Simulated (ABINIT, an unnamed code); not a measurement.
# Ba2H6Os (Fm-3m): Bethe-Salpeter spectra with ABINIT, part 2 of 3

Aim: the absorption spectrum of Ba2H6Os (Fm-3m) with electron-hole interaction, and what each part of the kernel does.

ABINIT 10.8.3 and the unnamed code; LDA and many-body steps on it, plane waves. Known limits of the many-body steps: not at the basis limit; no spin polarisation; d states lean on the start; no spin-orbit coupling; coarse k mesh; bindings not settled in the k mesh.

So far. Step 4 (Self-energy, 2×2×2 mesh, 85 bands, screening to 98 eV): The gap on the mesh goes from 1.78 eV to 2.58 eV, a correction of +0.80 eV. Step 5 (Excitons): The lowest state lies at 1.901 eV, 0.958 eV under the direct gap.

**6. Triplet (no exchange term)**

Level of this step: Bethe-Salpeter equation on LDA with a scissors shift, plane waves, norm-conserving pseudopotentials (ABINIT).

run.abi reads:

```
acell 3*1.0 Angstrom
rprim 
  -0.000000000000 4.046207840000 4.046207840000
  4.046207840000 -0.000000000000 4.046207840000
  4.046207840000 4.046207840000 -0.000000000000
ntypat 3
znucl 56 1 76
natom 9
typat 1 1 2 2 2 2 2 2 3
xred 
  0.750000000000 0.750000000000 0.750000000000
  0.250000000000 0.250000000000 0.250000000000
  0.785917090000 0.785917090000 0.214082910000
  0.214082910000 0.785917090000 0.214082910000
  0.785917090000 0.214082910000 0.214082910000
  0.214082910000 0.214082910000 0.785917090000
  0.785917090000 0.214082910000 0.785917090000
  0.214082910000 0.785917090000 0.785917090000
  0.000000000000 0.000000000000 0.000000000000
pp_dirpath "pseudos"
pseudos "Ba.upf, H.upf, Os.upf"
ecut 33
ngkpt 2 2 2
nshiftk 1
shiftk 0 0 0
kptopt 1
chksymbreak 0
istwfk *1
occopt 1
irdwfk 1
optdriver 99
bs_calctype 1
mbpt_sciss 0.801 eV
bs_loband 16
nband 29
bs_exchange_term 0
bs_coulomb_term 11
bs_coupling 0
bs_algorithm 1
bs_freq_mesh 0 7 0.05 eV
zcut 0.15 eV
ecuteps 3.6
ecutwfn 16.5
inclvkb 2
irdscr 1
indata_prefix "in"
outdata_prefix "out"
tmpdata_prefix "tmp"
```

Launch:

```bash
> OMP_NUM_THREADS=1 mpirun -n 4 abinit run.abi > log
```

Numbers of over 12 decimals in the logs are rounded to 6 here.

What it wrote:

```text
.Version 10.8.3 of ABINIT. v10.8.2 released Aug 2026.

 Symmetries : space group Fm -3 m (#225); Bravais cF (face-center cubic)
[... echo of the input left out ...]
== DATASET  1 ==================================================================
-   mpi_nproc: 4, omp_nthreads: 1 (-1 if OMP is not activated)

--- !DatasetInfo
iteration_state: {dtset: 1, }
dimensions: {natom: 9, nkpt: 3, mband: 29, nsppol: 1, nspinor: 1, nspden: 1, mpw: 2884, }
cutoff_energies: {ecut:  16.5, pawecutdg:  -1.0, }
electrons: {nelect:   4.20000000E+01, charge:   0.00000000E+00, occopt:   1.00000000E+00, tsmear:   1.00000000E-02, }

 Exciton: Calculation of dielectric properties by solving the Bethe-Salpeter equation
 in frequency domain and reciprocal space on a transitions basis set.
 Based on a program developed by L. Reining, V. Olevano, F. Sottile,
 S. Albrecht, and G. Onida. Incorporated in ABINIT by M. Giantomassi.

.Using double precision arithmetic ; gwpc =  8

[... cell and pseudopotentials left out ...]
--------------------------------------------------------------------------------

 ==== K-mesh for the wavefunctions ====
 Number of points in the irreducible wedge :     3
[... list of points left out ...]
 Together with 48 symmetry operations and time-reversal symmetry
 yields     8 points in the full Brillouin Zone.

 ==== Q-mesh for the screening function ====
 Number of points in the irreducible wedge :     3
[... list of points left out ...]
 Together with 48 symmetry operations and time-reversal symmetry
 yields     8 points in the full Brillouin Zone.

 vcoul_init : cutoff-mode = AUXILIARY_FUNCTION
 q-points for optical limit:   1
     1)      0.000010    0.000020    0.000030
 setmesh: FFT mesh size selected  =    30x   30x   30
[...]
average of density, n =  0.046966
 r_s =    1.7194
 omega_plasma =   20.9048 [eV]

. Writing resonant excitonic Hamiltonian on file out_BSR; file size=   0.00 [Gb].
 Direct diagonalization of the resonant excitonic Hamiltonian, Matrix size= 384
. Using LAPACK sequential version.
 Excitonic eigenvalues in eV up to n=   32
   1.87484   1.95280   1.95281   2.09219   2.09230   2.11880   2.45558   2.45610
   2.47647   2.49104   2.49123   2.50479   2.52178   2.52195   2.52253   2.72875
   2.72896   2.74183   2.75719   2.78415   2.78427   2.88657   2.88929   2.88935
   2.93641   2.95694   2.98073   3.32202   3.32466   3.33739   3.33938   3.34417

 First excitonic eigenvalue=    1.87 [eV]
 Last  excitonic eigenvalue=    9.49 [eV]

 GW  direct gap       2.86  0.00 [eV]
 EXC direct gap       1.87  0.00 [eV]
 EXC binding energy   0.98  0.00 [eV]

 Excitonic eigenvalues up to the GW energy gap [eV]
  1 (  1.87  0.00)
  2 (  1.95  0.00)
  3 (  1.95  0.00)
[...]
20 (  2.78  0.00)
 21 (  2.78  0.00)

 Macroscopic dielectric function:
 omega [eV] <KS_RPA_nlf>  <GW_RPA_nlf>  <BSE>
   0.0000   3.7573   0.0000   3.3497   0.0000   4.0168   0.0000
   0.0500   3.7576   0.0023   3.3499   0.0013   4.0172   0.0029
   0.1000   3.7587   0.0045   3.3506   0.0025   4.0187   0.0058
[...]
0.4000   3.7814   0.0185   3.3632   0.0103   4.0477   0.0237
   0.4500   3.7879   0.0210   3.3669   0.0116   4.0561   0.0269

 Writing KS-RPA macroscopic dielectric function without local fields to file: out_RPA_NLF_MDF
 Writing GW-RPA macroscopic dielectric function without local fields to file: out_GW_NLF_MDF
 Writing EXC Macroscopic dielectric function to file: out_EXC_MDF

== END DATASET(S) ==============================================================
================================================================================

 -outvars: echo values of variables after computation  --------
           etotal      0.0000000000E+00
            nband          29
             nkpt           3
          spgroup         225
 [... the other variables as echoed above ...]

 Calculation completed.
```

The lowest triplet lies at 1.875 eV; without spin-orbit coupling triplets are dark, so no spectrum is read.

**7. Beyond Tamm-Dancoff**

run.abi, as its differences from that of step 6:

```diff
@@ -35,5 +35,5 @@
 nband 29
-bs_exchange_term 0
+bs_exchange_term 1
 bs_coulomb_term 11
-bs_coupling 0
+bs_coupling 1
 bs_algorithm 1
```

What it wrote:

```text
.Version 10.8.3 of ABINIT. v10.8.2 released Aug 2026.

 Symmetries : space group Fm -3 m (#225); Bravais cF (face-center cubic)
[... echo of the input left out ...]
== DATASET  1 ==================================================================
-   mpi_nproc: 4, omp_nthreads: 1 (-1 if OMP is not activated)

--- !DatasetInfo
iteration_state: {dtset: 1, }
dimensions: {natom: 9, nkpt: 3, mband: 29, nsppol: 1, nspinor: 1, nspden: 1, mpw: 2884, }
cutoff_energies: {ecut:  16.5, pawecutdg:  -1.0, }
electrons: {nelect:   4.20000000E+01, charge:   0.00000000E+00, occopt:   1.00000000E+00, tsmear:   1.00000000E-02, }

 Exciton: Calculation of dielectric properties by solving the Bethe-Salpeter equation
 in frequency domain and reciprocal space on a transitions basis set.
 Based on a program developed by L. Reining, V. Olevano, F. Sottile,
 S. Albrecht, and G. Onida. Incorporated in ABINIT by M. Giantomassi.

.Using double precision arithmetic ; gwpc =  8

[... cell and pseudopotentials left out ...]
--------------------------------------------------------------------------------

 ==== K-mesh for the wavefunctions ====
 Number of points in the irreducible wedge :     3
[... list of points left out ...]
 Together with 48 symmetry operations and time-reversal symmetry
 yields     8 points in the full Brillouin Zone.

 ==== Q-mesh for the screening function ====
 Number of points in the irreducible wedge :     3
[... list of points left out ...]
 Together with 48 symmetry operations and time-reversal symmetry
 yields     8 points in the full Brillouin Zone.

 vcoul_init : cutoff-mode = AUXILIARY_FUNCTION
 q-points for optical limit:   1
     1)      0.000010    0.000020    0.000030
 setmesh: FFT mesh size selected  =    30x   30x   30
[...]
q = (  0.000000  0.000000  1.405195) [r.l.u.]
 q = (  0.000000  1.216934  1.216934) [r.l.u.]
 q = (  1.216934  0.000000  1.216934) [r.l.u.]
 q = (  1.216934  1.216934  0.000000) [r.l.u.]
 Number of electrons calculated from density =   41.9907; Expected =   42.0000
 average of density, n =  0.046966
 r_s =    1.7194
 omega_plasma =   20.9048 [eV]

. Writing resonant excitonic Hamiltonian on file out_BSR; file size=   0.00 [Gb].
. Writing coupling excitonic Hamiltonian on file out_BSC; file size=   0.00 [Gb].
. Direct diagonalization of the full excitonic Hamiltonian, Matrix size= 768
. Using LAPACK sequential version to solve FHv = ev with H positive definite.
 First excitonic eigenvalue:    1.90 [eV].
 Last  excitonic eigenvalue:    9.78 [eV].

 GW  direct gap       2.86  0.00 [eV]
 EXC direct gap       1.90  0.00 [eV]
 EXC binding energy   0.96  0.00 [eV]

 Excitonic eigenvalues up to the GW energy gap [eV]
385 (  1.90  0.00)
386 (  1.98  0.00)
387 (  1.98  0.00)
[...]
404 (  2.81  0.00)
405 (  2.81  0.00)

 Macroscopic dielectric function:
 omega [eV] <KS_RPA_nlf>  <GW_RPA_nlf>  <BSE>
   0.0000   3.7573   0.0000   3.3497   0.0000   3.4827  -0.0000
   0.0500   3.7576   0.0023   3.3499   0.0013   3.4830   0.0018
   0.1000   3.7587   0.0045   3.3506   0.0025   3.4839   0.0037
[...]
0.4000   3.7814   0.0185   3.3632   0.0103   3.5024   0.0150
   0.4500   3.7879   0.0210   3.3669   0.0116   3.5077   0.0170

 Writing KS-RPA macroscopic dielectric function without local fields to file: out_RPA_NLF_MDF
 Writing GW-RPA macroscopic dielectric function without local fields to file: out_GW_NLF_MDF
 Writing EXC Macroscopic dielectric function to file: out_EXC_MDF

== END DATASET(S) ==============================================================
================================================================================

 -outvars: echo values of variables after computation  --------
           etotal      0.0000000000E+00
            nband          29
             nkpt           3
          spgroup         225
 [... the other variables as echoed above ...]

 Calculation completed.
```

Numbers from this step:

```
direct gap of the transition levels              : 2.859 eV
transitions in the window                        : 384
lowest state                                     : 1.9 eV
binding of the lowest state below the direct gap : 0.9591 eV
Coulomb term of one mesh cell                    : 0.8871 eV
```

The binding is 1.1 times the screened Coulomb term of one mesh cell (0.89 eV), so it is not shown settled.

The lowest state lies at 1.900 eV, 0.959 eV under the direct gap.

**8. Dielectric constant by perturbation theory**

This step: unnamed code; DFT, LDA, linear response to an electric field, plane waves, PAW.

The response to a uniform field gives ε∞, a yardstick for the screening that GW builds on its mesh.

input.yaml reads:

```yaml
crystal:
  lattice:
    - [0.0, 4.04620784, 4.04620784]
    - [4.04620784, 0.0, 4.04620784]
    - [4.04620784, 4.04620784, 0.0]
  atoms:
    - { symbol: Ba, position: [0.75, 0.75, 0.75] }
    - { symbol: Ba, position: [0.25, 0.25, 0.25] }
    - { symbol: H, position: [0.78591709, 0.78591709, 0.21408291] }
    - { symbol: H, position: [0.21408291, 0.78591709, 0.21408291] }
    - { symbol: H, position: [0.78591709, 0.21408291, 0.21408291] }
    - { symbol: H, position: [0.21408291, 0.21408291, 0.78591709] }
    - { symbol: H, position: [0.78591709, 0.21408291, 0.78591709] }
    - { symbol: H, position: [0.21408291, 0.78591709, 0.78591709] }
    - { symbol: Os, position: [0.0, 0.0, 0.0] }
kpoints:
  mp_grid: { grid: [6, 6, 6] }
hamiltonian:
  xc: lda
scf:
  occupations: { method: fixed }
dielectric: {}
```

Launch:

```bash
> dft run input.yaml --threads 4 --pin off --max-ram 7372MiB --backend cpu --events-out ev --progress --plain --runs-dir out
```

What it wrote:

```text
Engine: dft, aarch64-unknown-linux-gnu
Pseudopotentials: kind: paw
Pseudopotential: Ba, paw, valence charge 10, recommended cutoff 420 eV (normal), Ba.paw
Pseudopotential: H, paw, valence charge 1, recommended cutoff 420 eV (normal), H.paw
Pseudopotential: Os, paw, valence charge 16, recommended cutoff 420 eV (normal), Os.paw
Functional definition: SPW92
  exchange = slater_x
  correlation = pw_c
[...]
site 5:
[...]
site 6:
[...]
site 7:
[...]
0.00000   -0.00000    0.00324
    site 8:
        -3.03444   -0.00000    0.00000
         0.00000   -3.03444   -0.00000
         0.00000    0.00000   -3.03444
  Z* charge neutrality: 1.869e-3 e pre-enforcement
  solved inside a basis spanned on kpoints, on 6×6×6 k-points, its susceptibility summed on 10×10×10: ε∞ is read to err by 1.3e-2, Z* by 1.8e-2 e (field_mesh: kpoints solves on kpoints); Z* is corrected for what the basis lacks
[key lines of the parts left out:]
SCF converged after 9 iterations
Free energy (F): -22776.535646 eV
Fermi energy:    6.996486 eV
```

The job ended after 32 s (4 threads; peak memory 0.83 GiB; 2 min of CPU time).

The field response gives a mean ε∞ of 4.58, which the model screening below takes as its input.

**9. Model screening**

This step: ABINIT 10.8.3; Bethe-Salpeter equation on LDA with a scissors shift, plane waves, norm-conserving pseudopotentials.

run.abi, as its differences from that of step 7:

```diff
@@ -33,9 +33,9 @@
 mbpt_sciss 0.801 eV
-bs_loband 16
-nband 29
+bs_loband 14
+nband 31
 bs_exchange_term 1
-bs_coulomb_term 11
-bs_coupling 1
-bs_algorithm 1
-bs_freq_mesh 0 7 0.05 eV
+bs_coulomb_term 21
+bs_coupling 0
+bs_algorithm 2
+bs_freq_mesh 0 9 0.05 eV
 zcut 0.15 eV
@@ -44,3 +44,6 @@
 inclvkb 2
-irdscr 1
+mdf_epsinf 4.58
+irdden 1
+bs_haydock_niter 300
+bs_haydock_tol -0.02 0
 indata_prefix "in"
```

Launch:

```bash
> OMP_NUM_THREADS=1 mpirun -n 4 abinit run.abi > log
```

What it wrote:

```text
.Version 10.8.3 of ABINIT. v10.8.2 released Aug 2026.

 Symmetries : space group Fm -3 m (#225); Bravais cF (face-center cubic)
[... echo of the input left out ...]
== DATASET  1 ==================================================================
-   mpi_nproc: 4, omp_nthreads: 1 (-1 if OMP is not activated)

--- !DatasetInfo
iteration_state: {dtset: 1, }
dimensions: {natom: 9, nkpt: 3, mband: 31, nsppol: 1, nspinor: 1, nspden: 1, mpw: 2884, }
cutoff_energies: {ecut:  16.5, pawecutdg:  -1.0, }
[...]
0.0500   4.2488   0.0024   3.7925   0.0014   4.1200   0.0020
   0.1000   4.2500   0.0048   3.7932   0.0027   4.1210   0.0040
[...]
0.4000   4.2741   0.0196   3.8069   0.0111   4.1412   0.0165
   0.4500   4.2810   0.0222   3.8108   0.0125   4.1470   0.0186

== END DATASET(S) ==============================================================
================================================================================

 -outvars: echo values of variables after computation  --------
           etotal      0.0000000000E+00
            nband          31
             nkpt           3
          spgroup         225
 [... the other variables as echoed above ...]

 Calculation completed.
```

Numbers from this step:

- direct gap of the transition levels: 2.859 eV
- transitions in the window: 640
- Coulomb term of one mesh cell: 0.8756 eV

The ε₂ has structure finer than the step of the table below, so its rows give means over 0.5 eV, whole bins alone (the curve runs from 0 to 9 eV). Peaks (eV: height): BSE 3.50: 3.33, 4.90: 7.87, 5.35: 7.71, 6.65: 11.6, 7.90: 5.32; no electron-hole interaction 3.30: 2.23, 4.20: 4.03, 5.20: 5.75, 6.15: 7.14, 7.45: 10.1; Kohn-Sham, no shift 2.50: 2.22, 3.40: 4.02, 4.35: 5.74, 5.35: 7.13, 6.65: 10.1.

Mean over the three Cartesian directions of q; broadening 0.15 eV; transition window only. Limits: finite bands, cutoff and mesh; no spin polarisation; d states lean on the start; no spin-orbit coupling; coarse k mesh; exciton not shown settled in the k mesh. ε₂ against photon energy; means over each step:

| photon energy (eV) | BSE | no electron-hole interaction | Kohn-Sham, no shift |
| --- | --- | --- | --- |
| 0.5 | 0.0211 | 0.0141 | 0.0252 |
| 1.0 | 0.0473 | 0.0303 | 0.0579 |
| 1.5 | 0.0911 | 0.0521 | 0.118 |
| 2.0 | 0.223 | 0.0883 | 0.359 |
| 2.5 | 1.13 | 0.176 | 1.50 |
| 3.0 | 0.786 | 0.858 | 1.15 |
| 3.5 | 2.61 | 1.24 | 3.48 |
| 4.0 | 2.06 | 2.28 | 2.71 |
| 4.5 | 4.04 | 2.97 | 4.72 |
| 5.0 | 6.88 | 3.91 | 5.09 |
| 5.5 | 6.04 | 4.68 | 5.61 |
| 6.0 | 3.26 | 5.67 | 2.85 |
| 6.5 | 8.10 | 3.94 | 7.18 |
| 7.0 | 7.32 | 3.63 | 8.18 |
| 7.5 | 3.82 | 9.14 | 5.08 |
| 8.0 | 4.07 | 6.40 | 3.26 |
| 8.5 | 0.901 | 4.69 | 0.712 |

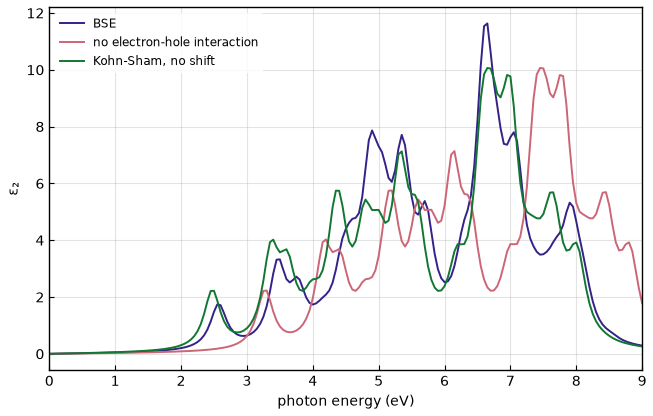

ε₂, plotted against photon energy.

**10. Empty states on the mesh, 4×4×4 mesh, 42 bands**

This step: DFT, LDA, plane waves, norm-conserving pseudopotentials.

run.abi, as its differences from that of step 9:

```diff
@@ -22,28 +22,15 @@
 ecut 33
-ngkpt 2 2 2
+ngkpt 4 4 4
 nshiftk 1
-shiftk 0 0 0
-kptopt 1
+shiftk 0.11 0.21 0.31
+kptopt 3
 chksymbreak 0
+iscf -2
+irdden 1
 istwfk *1
-occopt 1
-irdwfk 1
-optdriver 99
-bs_calctype 1
-mbpt_sciss 0.801 eV
-bs_loband 14
-nband 31
-bs_exchange_term 1
-bs_coulomb_term 21
-bs_coupling 0
-bs_algorithm 2
-bs_freq_mesh 0 9 0.05 eV
-zcut 0.15 eV
-ecuteps 3.6
-ecutwfn 16.5
-inclvkb 2
-mdf_epsinf 4.58
-irdden 1
-bs_haydock_niter 300
-bs_haydock_tol -0.02 0
+nband 42
+nbdbuf 4
+tolwfr 1e-09
+nstep 60
+prtvol 0
 indata_prefix "in"
```

What it wrote:

```text
.Version 10.8.3 of ABINIT. v10.8.2 released Aug 2026.

 Symmetries : space group Fm -3 m (#225); Bravais cF (face-center cubic)
[... echo of the input left out ...]
== DATASET  1 ==================================================================
-   mpi_nproc: 4, omp_nthreads: 1 (-1 if OMP is not activated)

--- !DatasetInfo
iteration_state: {dtset: 1, }
dimensions: {natom: 9, nkpt: 64, mband: 42, nsppol: 1, nspinor: 1, nspden: 1, mpw: 8116, }
cutoff_energies: {ecut:  33.0, pawecutdg:  -1.0, }
[...]
0.39502    0.39781    0.40842    0.41047    0.42247    0.42305    0.44715    0.45976
   0.46318    0.46837    0.47399    0.47494    0.47769    0.48133    0.48511    0.50008
   0.54585    0.57580
 prteigrs : prtvol=0 or 1, do not print more k-points.

== END DATASET(S) ==============================================================
================================================================================

 -outvars: echo values of variables after computation  --------
            nband          42
             nkpt          64
          spgroup         225
 [... the other variables as echoed above ...]

 Calculation completed.
```

This step gave:

```
gap                                                           : 1.786 eV
k of the valence top                                          : 0.0275, 0.0525, 0.0775
k of the conduction bottom                                    : -0.4725, -0.4475, 0.0775
least direct gap                                              : 2.061 eV
k points computed                                             : 64
lowest point of the top converged band, above the valence top : 8.467 eV
```

On this mesh the gap is 1.786 eV.

**11. Denser, shifted k mesh (4×4×4)**

This step: Bethe-Salpeter equation on LDA with a scissors shift, plane waves, norm-conserving pseudopotentials.

run.abi, as its differences from that of step 10:

```diff
@@ -27,10 +27,23 @@
 chksymbreak 0
-iscf -2
+istwfk *1
+occopt 1
+irdwfk 1
+optdriver 99
+bs_calctype 1
+mbpt_sciss 0.801 eV
+bs_loband 14
+nband 32
+bs_exchange_term 1
+bs_coulomb_term 21
+bs_coupling 0
+bs_algorithm 2
+bs_freq_mesh 0 9 0.05 eV
+zcut 0.15 eV
+ecuteps 3
+ecutwfn 16.5
+inclvkb 2
+mdf_epsinf 4.58
 irdden 1
-istwfk *1
-nband 42
-nbdbuf 4
-tolwfr 1e-09
-nstep 60
-prtvol 0
+bs_haydock_niter 300
+bs_haydock_tol -0.02 0
 indata_prefix "in"
```

What it wrote:

```text
.Version 10.8.3 of ABINIT. v10.8.2 released Aug 2026.

 Symmetries : space group Fm -3 m (#225); Bravais cF (face-center cubic)
[... echo of the input left out ...]
== DATASET  1 ==================================================================
-   mpi_nproc: 4, omp_nthreads: 1 (-1 if OMP is not activated)

--- !DatasetInfo
iteration_state: {dtset: 1, }
dimensions: {natom: 9, nkpt: 64, mband: 32, nsppol: 1, nspinor: 1, nspden: 1, mpw: 2870, }
cutoff_energies: {ecut:  16.5, pawecutdg:  -1.0, }
[...]
0.0500   4.1448   0.0020   3.7236   0.0012   4.0819   0.0018
   0.1000   4.1458   0.0041   3.7242   0.0024   4.0828   0.0036
[...]
0.4000   4.1663   0.0167   3.7363   0.0098   4.1010   0.0148
   0.4500   4.1722   0.0189   3.7398   0.0111   4.1062   0.0167

== END DATASET(S) ==============================================================
================================================================================

 -outvars: echo values of variables after computation  --------
           etotal      0.0000000000E+00
            nband          32
             nkpt          64
          spgroup         225
 [... the other variables as echoed above ...]

 Calculation completed.
```

Numbers from this step:

| Quantity | Value |
| --- | --- |
| direct gap of the transition levels | 2.862 eV |
| transitions in the window | 5632 |
| Coulomb term of one mesh cell | 0.4378 eV |

[end of part 2 of 3]

[Paths, hosts, dates, memory and timing lines, banners, echoed tables and standing remarks are left out of the program output.]

[Logs are printed without paths, hosts, clocks, repeated set-up lines and the standing remarks that a program may print on its own settings, such as how far it seeks lower states.]

[Runs of the session that timed out or met a known fault of the program may be left out.]

[Hosts, paths, dates, database ids (printed as entryN), source tags and the programs' standing remarks are cut or masked in the printed files.]

[G0W0 gaps are taken among the corrected bands and points alone; a level outside them can change the order at an edge.]

[Where the unnamed code stands beside ABINIT at settings called matched, ABINIT's density can come from a denser mesh and the files from another edition; pairs whose starting gaps differed by over 0.03 eV were left out, so agreement reads better than it is.]
